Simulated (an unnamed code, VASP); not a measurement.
## TaS2: VASP beside the unnamed code

Wanted: the spread between two codes on one cell, functional and k mesh. The cell comes out of the VASP series on this material, whose earlier steps may have relaxed, scaled or displaced it; both programs get it as it stands.

Main program and level: unnamed code; plane waves, with VASP 6.6.1 beside it; zone-centre phonons at PBEsol.

## (1) Set-up

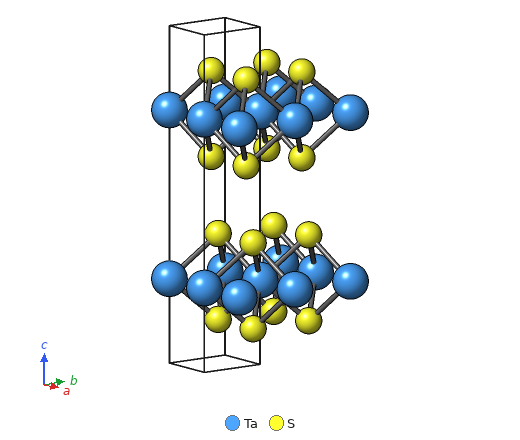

Start, viewed slightly off an axis; tantalum blue, sulfur yellow. 2×2×1 cells are drawn. Bonds to atoms that aren't drawn are left out. Some periodic images of atoms are drawn too.

## (2) the unnamed code: zone-centre phonons, PBEsol

The unnamed code runs on its default PAW (the set named soft_2) files.

Second derivatives magnify differences that forces hide, and they need a tight electronic threshold.

input.yaml

```yaml
crystal:
  lattice:
    - [3.2957885858, 0.0, 0.0]
    - [-1.6478942929, 2.8542366408, 0.0]
    - [0.0, 0.0, 12.2546584145]
  atoms:
    - { symbol: Ta, position: [0.0, 0.0, 0.25] }
    - { symbol: Ta, position: [0.0, 0.0, 0.75] }
    - { symbol: S, position: [0.3333333333, 0.6666666667, 0.1228084195] }
    - { symbol: S, position: [0.6666666667, 0.3333333333, 0.6228084195] }
    - { symbol: S, position: [0.3333333333, 0.6666666667, 0.3771915805] }
    - { symbol: S, position: [0.6666666667, 0.3333333333, 0.8771915805] }
hamiltonian:
  xc: pbesol
  pseudopotentials: { kind: paw }
kpoints:
  mp_grid: { grid: [11, 11, 3] }
scf:
  occupations: { method: methfessel_paxton, width: 0.2 }
phonons:
  method: dfpt
  qpoints: [[0, 0, 0]]
```

Launch:

```bash
$ dft run input.yaml --threads 4 --pin off --max-ram 9216MiB --backend cpu --events-out ev --progress --plain --runs-dir out
```

Numbers of over 12 decimals in the logs are rounded to 6 here.

Output:

```text
Engine: dft, aarch64-unknown-linux-gnu
Pseudopotentials: kind: paw
Pseudopotential: Ta, paw, valence charge 13, recommended cutoff 420 eV (normal), Ta.paw
Pseudopotential: S, paw, valence charge 6, recommended cutoff 420 eV (normal), S.paw
Functional definition: PBEsol
  exchange = pbesol_x
  correlation = pbesol_c
Crystal: 6 atoms, lattice volume = 115.279 Å³
Basis set: ecut = 420 eV, 2321 PW (Γ), exchange–correlation on 48×48×180 points (8 copies of the dense FFT grid, shifted against one another)
Bands: 31, of which v1, the nominal top of the filled ones, is band 25 counted from 1 (24 counted from 0)
Symmetry: 24 space group operations
k-points: 102 of 363 (irreducible under 2 space group operations, time reversal used)
Non-local potential: Ta, projectors of the file, l = 0: 3, l = 1: 2, l = 2: 2, l = 3: 1
Non-local potential: S, projectors of the file, l = 0: 2, l = 1: 2, l = 2: 2
PAW form: soft (Blöchl's): semilocal exchange-correlation on the pseudo side does not see the compensation charge
PAW frozen core: Ta, regenerated for the run's functional, and the local potential with it (the file was generated under x = pbe(κ = 0.804, μ = 0.219515), c = pbe(β = 0.066725))
PAW frozen core: S, regenerated for the run's functional, and the local potential with it (the file was generated under x = pbe(κ = 0.804, μ = 0.219515), c = pbe(β = 0.066725))
PAW one-centre angular grid: Ta, 590 points (default); XC on 64 Gauss nodes
PAW one-centre angular grid: S, 110 points (default); XC on 64 Gauss nodes
Initial density: superposition of atomic densities (neutral atoms: chi_scale 0, normalization atom), corrected by the library's trained network
Initial wavefunctions: pseudopotential atomic-orbital guess
Functional: x = pbesol(κ = 0.804, μ = 0.123457), c = pbesol(β = 0.046)
SCF iter   1: F=—  HF=-23159.295125 eV  |F-HF|=—  |Δ(HF+E_count)|=         —  Δρ=6.36e-3  dr2=7.78e-2  ethr=1.77e-3  ⟨swp⟩=5.2  Hψ=14017  notcnv=0
preconditioner: auto → LDOS  [metal: Δε(μ)=0.007 eV  Ē_g=8.214 eV  σ=0.200 eV  W_gap=0.03  n_scr=26 (ndim 8)  ℏωp=20.2 eV  f_vac=0.012  D(μ)=4.71/eV (n_scr^D=52)  β→1.0]
SCF iter   2: F=—  HF=-23159.288441 eV  |F-HF|=—  |Δ(HF+E_count)|=   6.68e-3  S|Δr|=    0.00e0  Δρ=1.99e-3  dr2=2.37e-3  ethr=1.56e-4  ⟨swp⟩=2.4  Hψ=5315  notcnv=0
SCF iter   3: F=—  HF=-23159.288366 eV  |F-HF|=—  |Δ(HF+E_count)|=   7.49e-5  S|Δr|=    0.00e0  Δρ=6.74e-4  dr2=1.27e-3  ethr=4.75e-6  ⟨swp⟩=2.0  Hψ=4798  notcnv=0
SCF iter   4: F=—  HF=-23159.288130 eV  |F-HF|=—  |Δ(HF+E_count)|=   2.36e-4  S|Δr|=    0.00e0  Δρ=1.26e-4  dr2=1.66e-5  ethr=2.53e-6  ⟨swp⟩=2.0  Hψ=4127  notcnv=0
SCF iter   5: F=—  HF=-23159.288130 eV  |F-HF|=—  |Δ(HF+E_count)|=   8.14e-7  S|Δr|=    0.00e0  Δρ=3.28e-5  dr2=1.03e-6  ethr=3.31e-8  ⟨swp⟩=2.1  Hψ=4808  notcnv=0
SCF iter   6: F=—  HF=-23159.288132 eV  |F-HF|=—  |Δ(HF+E_count)|=   1.48e-6  S|Δr|=    0.00e0  Δρ=1.03e-5  dr2=1.57e-7  ethr=2.06e-9  ⟨swp⟩=2.0  Hψ=4764  notcnv=0
SCF iter   7: F=—  HF=-23159.288132 eV  |F-HF|=—  |Δ(HF+E_count)|=   2.48e-8  S|Δr|=    0.00e0  Δρ=3.55e-6  dr2=1.87e-8  ethr=3.14e-10  ⟨swp⟩=2.0  Hψ=4806  notcnv=0
SCF iter   8: F=—  HF=-23159.288132 eV  |F-HF|=—  |Δ(HF+E_count)|=   3.66e-9  S|Δr|=    0.00e0  Δρ=9.22e-7  dr2=5.40e-10  ethr=3.75e-11  ⟨swp⟩=2.0  Hψ=4433  notcnv=0
SCF iter   9: F=—  HF=-23159.288132 eV  |F-HF|=—  |Δ(HF+E_count)|=  2.18e-10  S|Δr|=    0.00e0  Δρ=1.57e-7  dr2=2.70e-11  ethr=1.08e-12  ⟨swp⟩=2.6  Hψ=4764  notcnv=0
SCF iter  10: F=-23159.288132 eV  HF=-23159.288132 eV  |F-HF|=7.28e-12  |Δ(HF+E_count)|=  7.28e-12  S|Δr|=    0.00e0  Δρ=2.18e-8  dr2=2.89e-13  ethr=1.00e-12  ⟨swp⟩=11.3  Hψ=16491  notcnv=0
SCF 1 converged in 10 iterations: F = -23159.288132 eV  dr2 = 2.89e-13
  greatest PAW one-centre occupation: 1.000 electrons in one spin orbital (limit 2), on the Ta atom at site 1 (counted from 0), in its partial waves of l = 0
DFPT response loops at Γ: preconditioner auto → Kerker (q_TF=auto, 2.374 Å⁻¹) (partly filled bands, converged f_vac=0.011); β = 1.00, the filter's whole step (`scf.mixing.beta` (0.50) is not read by the response loops under this deck's `scf.mixing.preconditioner`; to damp them name `kerker` or `kerker_dos`, under which they read `scf.mixing.beta`, and type it under 1.00, their step now; both keys bind the ground state too); Broyden in place of MSR1
SCF converged after 10 iterations
Stability not checked: this state was not tested for a lower state beside it, because cold or Methfessel-Paxton smearing, or corrected tetrahedra, fill the levels in a way that the test cannot read (fill_not_monotonic; see scf.lower_state_search)
Free energy (F): -23159.288132 eV
Harris-Foulkes:  -23159.288132 eV  (|F-HF|=7.28e-12)
Internal energy: -23159.284466 eV  (E = F + TS)
E sigma→0 (E₀):  -23159.287215 eV
Entropy (-TS):   -0.003666 eV (-0.611 meV/atom)
Fermi energy:    9.588296 eV
--- Per-component energies (eV) ---
  E_band       = -380.980909
  E_kinetic    = 1161.744833
  E_local      = -2920.532371  (includes V_loc(G=0)·N_el)
  E_nonlocal   = 148.722360
  E_hartree    = 1119.572660
  E_xc         = -819.999961
  E_vxc        = -759.080791  (∫ρ·V_xc dr)
  E_paw        = -18882.060204  (= ΣΔE_a)
  E_vpaw       = -250.980574  (= ΣTr[D̂ρ^β])
  E_aug_tail   = 0.000314  (compensation charges beyond the density's cutoff)
  E_ewald      = -2967.407186
  E_core_change = 0.675090  (= ΣΔE_core)
  E_smearing   = -0.003666  (= −TS)
  E_closure    = -0.000000  (closes the sum)
  Σ components = -23159.288132   (vs F -23159.288132, Δ=0.00e0)
--- Band table (eV; the first three rows and the last of 102) ---
  k-point 0: bands = [... 21 lower, 8.3452, 8.3452, 9.2737, 10.1423, 11.2460, 12.8343, 12.8343, 12.9749, ... 2 higher]
  k-point 1: bands = [... 21 lower, 8.3381, 8.3381, 8.5267, 10.6521, 11.1028, 12.8523, 12.8523, 12.9101, ... 2 higher]
  k-point 2: bands = [... 21 lower, 8.1638, 8.3074, 9.3226, 10.1086, 10.9159, 12.7282, 12.8457, 12.8607, ... 2 higher]
  k-point 101: bands = [... 21 lower, 7.1460, 8.0629, 8.3741, 9.4890, 9.5676, 12.5675, 12.9581, 13.5348, ... 2 higher]
--- Phonons (Γ-DFPT): 4 representative perturbations + reference, on 102 of 363 k-points (Σ response iterations 13) ---
  k mesh reduced under 2 symmetry operations, with k and −k counted as one. Each operation leaves every solved perturbation unchanged. A smaller set is not used because it would not reduce the number of displacements times k-points to solve
  ASR residual: 4.205e-5 → 0.000e0 eV/Å²; symmetrization residual: 3.562e-6 eV/Å²
  ASR residual per site (eV/Å²): 1.25e-6 1.25e-6 4.21e-5 4.21e-5 4.21e-5 4.21e-5
  Γ frequencies (cm⁻¹): 0.00 0.00 0.00 19.62 19.62 27.14 224.39 224.39 227.08 227.08 286.01 286.01 289.40 289.40 350.89 375.97 386.57 391.05
  non-analytic LO–TO correction: not included (Born effective charges unavailable; polar crystals: no LO–TO splitting at Γ)
--- Phonons (arbitrary-q DFPT): 1 explicit q-point ---
  q = [0, 0, 0] (of the zone-centre solve; hermiticity 2.80e-7, symmetrization 1.10e-7): -0.00 -0.00 0.00 19.62 19.62 27.14 224.39 224.39 227.08 227.08 286.01 286.01 289.40 289.40 350.89 375.97 386.57 391.05
  sum rule: each row above includes the acoustic sum rule's correction from the zone centre's row sums; it moved no ω² by more than (0.60 cm⁻¹)²
```

Wall time 50 s (4 threads of Arm Neoverse V1, shared host); peak memory 1.4 GiB.

## (3) VASP: zone-centre phonons, PBEsol

The same cell, functional, mesh and smearing now go to VASP, with its own data sets and cutoff.

Lines of VASP's logs that name or quote its potential files are left out.

INCAR

```
SYSTEM = TaS2
PREC = Accurate
ENCUT = 400
EDIFF = 1E-08
NELM = 100
ISMEAR = 1
SIGMA = 0.2
LREAL = .FALSE.
ALGO = Normal
GGA = PS
NBANDS = 29
LASPH = .TRUE.
LORBIT = 11
LWAVE = .FALSE.
LCHARG = .FALSE.
KPAR = 4
IBRION = 8
ISIF = 2
```

POSCAR

```
TaS2
1.0
    3.2957885858      0.0000000000      0.0000000000
   -1.6478942929      2.8542366408      0.0000000000
    0.0000000000      0.0000000000     12.2546584145
Ta S
2 4
Direct
    0.0000000000      0.0000000000      0.2500000000
    0.0000000000      0.0000000000      0.7500000000
    0.3333333333      0.6666666667      0.1228084195
    0.6666666667      0.3333333333      0.6228084195
    0.3333333333      0.6666666667      0.3771915805
    0.6666666667      0.3333333333      0.8771915805
```

KPOINTS

```
Automatic mesh
0
Gamma
11 11 3
0 0 0
```

PAW data sets: Ta_pv and S (PBE family, release 64).

Launch:

```bash
$ mpirun -np 4 vasp_std
```

Output:

```text
[banner, memory and clock lines left out]
running    4 mpi-ranks, on    1 nodes
 distrk:  each k-point on    1 cores,    4 groups
 distr:  one band on    1 cores,    1 groups

 POSCAR found type information on POSCAR TaS
 POSCAR found :  2 types and       6 ions
|                                                                             |
|               ----> ADVICE to this user running VASP <----                  |
|                                                                             |
|     You enforced a specific xc type in the INCAR file but a different       |
|     [... a line on the potential file left out ...]
|     I HOPE YOU KNOW WHAT YOU ARE DOING!                                     |
|                                                                             |

 LDA part: xc-table for (Slater+PW92), standard interpolation
 POSCAR, INCAR and KPOINTS ok, starting setup
 FFT: planning ... GRIDC
 FFT: planning ... GRID_SOFT
 FFT: planning ... GRID
 WAVECAR not read
 entering main loop
       N       E                     dE             d eps       ncg     rms          rms(c)
DAV:   1     0.306324184041E+03    0.30632E+03   -0.20696E+04  1960   0.122E+03
DAV:   2    -0.337180515839E+02   -0.34004E+03   -0.33029E+03  2296   0.323E+02
DAV:   3    -0.516880369653E+02   -0.17970E+02   -0.17706E+02  2311   0.705E+01
DAV:   4    -0.520933543609E+02   -0.40532E+00   -0.40399E+00  2408   0.110E+01
DAV:   5    -0.521011029642E+02   -0.77486E-02   -0.77429E-02  2295   0.158E+00    0.286E+01
DAV:   6    -0.495626281482E+02    0.25385E+01   -0.10141E+01  2181   0.169E+01    0.149E+01
DAV:   7    -0.493274857856E+02    0.23514E+00   -0.19793E+00  2290   0.663E+00    0.415E+00
DAV:   8    -0.492942282765E+02    0.33258E-01   -0.29923E-01  2284   0.304E+00    0.141E+00
DAV:   9    -0.492913884337E+02    0.28398E-02   -0.25732E-02  2400   0.788E-01    0.784E-01
DAV:  10    -0.492893968917E+02    0.19915E-02   -0.21045E-02  2358   0.781E-01    0.204E-01
DAV:  11    -0.492891371462E+02    0.25975E-03   -0.38675E-03  2289   0.324E-01    0.728E-02
DAV:  12    -0.492891217221E+02    0.15424E-04   -0.23189E-04  2254   0.980E-02    0.225E-02
DAV:  13    -0.492891346875E+02   -0.12965E-04   -0.22040E-05  2345   0.269E-02    0.210E-02
DAV:  14    -0.492891360343E+02   -0.13468E-05   -0.30524E-06  2233   0.821E-03    0.630E-03
DAV:  15    -0.492891362273E+02   -0.19298E-06   -0.37013E-07  2177   0.315E-03    0.103E-03
DAV:  16    -0.492891362335E+02   -0.62068E-08   -0.88647E-08  2190   0.154E-03
   1 F= -.49289136E+02 E0= -.49287831E+02  d E =-.391578E-02
 Linear response reoptimize wavefunctions to high precision
DAV:   1    -0.492891362275E+02    0.60222E-08   -0.94604E-09  2142   0.451E-04
DAV:   2    -0.492891362275E+02    0.25011E-10   -0.22130E-10  1408   0.863E-05
 Linear response DOF=           4
 Linear response progress:
  Degree of freedom:   1/  4
       N       E                     dE             d eps       ncg     rms          rms(c)
RMM:   1    -0.145755704166E+00   -0.14576E+00    0.11601E+01  7283   0.220E+01
RMM:   3    -0.173658900513E+00    0.34116E-03   -0.40722E-03 13174   0.277E-01    0.869E-02
RMM:   4    -0.172907409351E+00    0.75149E-03   -0.66152E-04 14182   0.118E-01    0.268E-02
RMM:   5    -0.172764589439E+00    0.14282E-03   -0.18686E-04 14856   0.328E-02    0.894E-03
RMM:   6    -0.172721048380E+00    0.43541E-04    0.35647E-07 14758   0.135E-02    0.544E-03
RMM:   7    -0.172722238078E+00   -0.11897E-05   -0.32127E-05 15014   0.606E-03    0.177E-03
RMM:   8    -0.172721307359E+00    0.93072E-06    0.16139E-06 15214   0.340E-03    0.609E-04
RMM:   9    -0.172721005820E+00    0.30154E-06   -0.13372E-05 15591   0.190E-03    0.188E-04
RMM:  10    -0.172720776234E+00    0.22959E-06   -0.49471E-06 16573   0.133E-03    0.873E-05
RMM:  11    -0.172721478039E+00   -0.70181E-06   -0.84523E-06 16293   0.102E-03    0.502E-05
RMM:  12    -0.172721380326E+00    0.97714E-07   -0.18279E-06 16454   0.870E-04    0.171E-05
RMM:  13    -0.172721541064E+00   -0.16074E-06   -0.31718E-06 17010   0.752E-04    0.112E-05
RMM:  14    -0.172721554532E+00   -0.13468E-07   -0.14956E-06 17227   0.689E-04    0.560E-06
RMM:  15    -0.172721740260E+00   -0.18573E-06   -0.30659E-06 17625   0.642E-04    0.544E-06
RMM:  16    -0.172721666796E+00    0.73464E-07   -0.17229E-06 17745   0.614E-04    0.280E-06
RMM:  17    -0.172721714986E+00   -0.48190E-07   -0.17789E-06 17904   0.594E-04    0.323E-06
RMM:  18    -0.172721655252E+00    0.59734E-07   -0.15346E-06 18021   0.581E-04    0.440E-06
RMM:  19    -0.172721681662E+00   -0.26411E-07   -0.16449E-06 18339   0.571E-04    0.367E-06
RMM:  20    -0.172721740147E+00   -0.58485E-07   -0.20562E-06 18410   0.565E-04    0.301E-06
RMM:  21    -0.172721698070E+00    0.42078E-07   -0.16140E-06 18623   0.560E-04    0.354E-06
RMM:  22    -0.172721778992E+00   -0.80923E-07   -0.23389E-06 18649   0.558E-04    0.349E-06
 first order change of Fermi-energy  -0.13984E-03
 force on displaced ion       1 direction 1 : -14.492   0.002   0.000
 Linear response progress:
  Degree of freedom:   2/  4
       N       E                     dE             d eps       ncg     rms          rms(c)
RMM:   1    -0.211380095693E+00   -0.21138E+00    0.11999E+01  2698   0.222E+01
RMM:   2    -0.240938102482E+00   -0.29558E-01   -0.49045E-02  3671   0.134E+00    0.184E-01
RMM:   3    -0.240636171908E+00    0.30193E-03   -0.85940E-03  4400   0.355E-01    0.965E-02
RMM:   4    -0.240147484146E+00    0.48869E-03   -0.75051E-04  4729   0.133E-01    0.801E-02
RMM:   5    -0.239907382228E+00    0.24010E-03   -0.17509E-04  4794   0.469E-02    0.557E-02
RMM:   6    -0.239466827254E+00    0.44055E-03   -0.81788E-05  4474   0.407E-02    0.244E-02
RMM:   7    -0.239381044697E+00    0.85783E-04   -0.81247E-06  5137   0.141E-02    0.872E-03
RMM:   8    -0.239394567177E+00   -0.13522E-04   -0.48181E-06  4488   0.956E-03    0.194E-03
RMM:   9    -0.239400425454E+00   -0.58583E-05   -0.12999E-06  5072   0.273E-03    0.123E-03
RMM:  10    -0.239401801160E+00   -0.13757E-05    0.18684E-07  5368   0.133E-03    0.660E-04
RMM:  11    -0.239401759377E+00    0.41783E-07   -0.20194E-07  5312   0.105E-03    0.567E-05
RMM:  12    -0.239401680529E+00    0.78848E-07    0.46570E-07  5568   0.821E-04    0.330E-05
RMM:  13    -0.239401557446E+00    0.12308E-06    0.49894E-07  5760   0.748E-04    0.294E-05
RMM:  14    -0.239401555558E+00    0.18885E-08    0.39409E-07  5908   0.718E-04    0.140E-05
[...]
RMM:  20    -0.239401477493E+00    0.21790E-07    0.12495E-06  6317   0.682E-04    0.115E-06
RMM:  21    -0.239401460965E+00    0.16528E-07    0.14348E-06  6362   0.681E-04    0.143E-06
RMM:  22    -0.239401446391E+00    0.14574E-07    0.16337E-06  6415   0.681E-04    0.143E-06
RMM:  23    -0.239401441765E+00    0.46257E-08    0.17041E-06  6436   0.681E-04    0.187E-06
RMM:  24    -0.239401437212E+00    0.45529E-08    0.16774E-06  6485   0.681E-04    0.180E-06
RMM:  25    -0.239401417599E+00    0.19614E-07    0.22017E-06  6502   0.680E-04    0.207E-06
RMM:  26    -0.239401405336E+00    0.12263E-07    0.20903E-06  6553   0.680E-04    0.222E-06
RMM:  27    -0.239401394117E+00    0.11219E-07    0.24475E-06  6563   0.680E-04    0.198E-06
 first order change of Fermi-energy   0.24283E-03
 force on displaced ion       1 direction 3 :  -0.000  -0.000 -22.648
 Linear response progress:
  Degree of freedom:   3/  4
       N       E                     dE             d eps       ncg     rms          rms(c)
RMM:   1    -0.961890698670E-01   -0.96189E-01    0.16331E-02 24993   0.164E+00
RMM:   2    -0.961762498989E-01    0.12820E-04   -0.37095E-03 16780   0.300E-01    0.117E-01
RMM:   3    -0.965283531267E-01   -0.35210E-03   -0.60986E-04 19731   0.862E-02    0.644E-02
RMM:   4    -0.969724097873E-01   -0.44406E-03   -0.18430E-04 17899   0.535E-02    0.145E-02
RMM:   5    -0.969214479856E-01    0.50962E-04   -0.19054E-05 18964   0.160E-02    0.756E-03
RMM:   6    -0.969109864598E-01    0.10462E-04   -0.17441E-06 20825   0.624E-03    0.719E-03
RMM:   7    -0.969037643171E-01    0.72221E-05   -0.98667E-07 20410   0.357E-03    0.169E-03
RMM:   8    -0.969172378226E-01   -0.13474E-04   -0.25515E-06 19651   0.187E-03    0.601E-04
RMM:   9    -0.969173954894E-01   -0.15767E-06    0.36478E-06 21674   0.733E-04    0.281E-04
RMM:  10    -0.969161579719E-01    0.12375E-05    0.19758E-07 22007   0.499E-04    0.764E-05
RMM:  11    -0.969161288845E-01    0.29087E-07   -0.70027E-07 24427   0.428E-04    0.391E-05
RMM:  12    -0.969160995700E-01    0.29315E-07    0.40882E-09 24687   0.410E-04    0.145E-05
RMM:  13    -0.969161222362E-01   -0.22666E-07    0.56549E-09 24718   0.408E-04    0.575E-06
RMM:  14    -0.969161288440E-01   -0.66078E-08    0.75606E-08 25173   0.406E-04    0.329E-06
 first order change of Fermi-energy   0.57700E-05
 force on displaced ion       3 direction 1 :  -6.666   0.009  -0.001
 Linear response progress:
  Degree of freedom:   4/  4
       N       E                     dE             d eps       ncg     rms          rms(c)
RMM:   1    -0.148103709704E+00   -0.14810E+00    0.21795E-02  5704   0.175E+00
RMM:   2    -0.144596909041E+00    0.35068E-02   -0.47830E-03  3974   0.341E-01    0.293E-01
RMM:   3    -0.146555800470E+00   -0.19589E-02   -0.23652E-03  4538   0.173E-01    0.268E-01
RMM:   4    -0.144540785989E+00    0.20150E-02   -0.11939E-03  4421   0.111E-01    0.154E-01
RMM:   5    -0.144619403106E+00   -0.78617E-04   -0.12224E-04  4100   0.464E-02    0.398E-02
RMM:   6    -0.144656862627E+00   -0.37460E-04   -0.17220E-05  4599   0.178E-02    0.800E-03
RMM:   7    -0.144636024630E+00    0.20838E-04    0.22909E-06  4287   0.684E-03    0.266E-03
RMM:   8    -0.144634999766E+00    0.10249E-05   -0.24962E-07  4675   0.251E-03    0.123E-03
RMM:   9    -0.144638039947E+00   -0.30402E-05    0.20185E-06  4829   0.106E-03    0.236E-04
RMM:  10    -0.144638691323E+00   -0.65138E-06    0.36739E-06  5249   0.575E-04    0.118E-04
RMM:  11    -0.144638497810E+00    0.19351E-06    0.37360E-06  5383   0.456E-04    0.736E-05
RMM:  12    -0.144638545655E+00   -0.47846E-07    0.27324E-06  5527   0.438E-04    0.223E-05
RMM:  13    -0.144638526736E+00    0.18919E-07    0.30703E-06  5746   0.428E-04    0.666E-06
RMM:  14    -0.144638520059E+00    0.66779E-08    0.28469E-06  5747   0.426E-04    0.280E-06
RMM:  15    -0.144638527009E+00   -0.69503E-08    0.31663E-06  5878   0.425E-04    0.217E-06
RMM:  16    -0.144638522171E+00    0.48378E-08    0.30314E-06  5856   0.425E-04    0.995E-07
RMM:  17    -0.144638523670E+00   -0.14988E-08    0.31585E-06  5970   0.425E-04    0.291E-07
RMM:  18    -0.144638524657E+00   -0.98741E-09    0.31857E-06  5978   0.425E-04    0.209E-07
RMM:  19    -0.144638523848E+00    0.80891E-09    0.33430E-06  6069   0.425E-04    0.933E-08
 first order change of Fermi-energy  -0.18145E+00
 force on displaced ion       3 direction 3 :  -0.000  -0.000 -14.827
 Linear response finished
```

(Continued in part 2 of 2.)

[Lines on the potential files, build, host, timing and source positions are cut from VASP's logs without a mark.]

[Logs are printed without paths, hosts, clocks, repeated set-up lines and the standing remarks that a program may print on its own settings, such as how far it seeks lower states.]

[Hosts, paths, dates, database ids (printed as entryN), source tags and the programs' standing remarks are cut or masked in the printed files.]
